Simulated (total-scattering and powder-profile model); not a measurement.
# Rb on a powder diffractometer, simulated

Rb (space group Im3̄m, No. 229), with a = 5.605 Å. The scan is simulated, not measured: kinematic lines for neutrons of 1.494 Å (nuclear scattering alone), an instrument's peak width, a background and counting noise; each point is the mean of three steps.

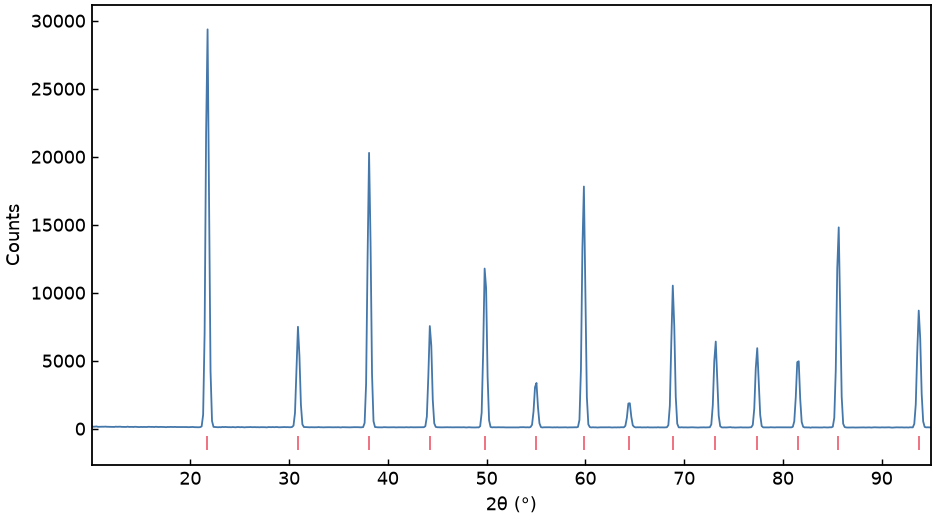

The ticks mark the lines that reach 0.4 % of the strongest; all 14 that reach 3 % of the strongest form maxima of their own. The highest peak, at 21.73°, is (110) with d = 3.963 Å.
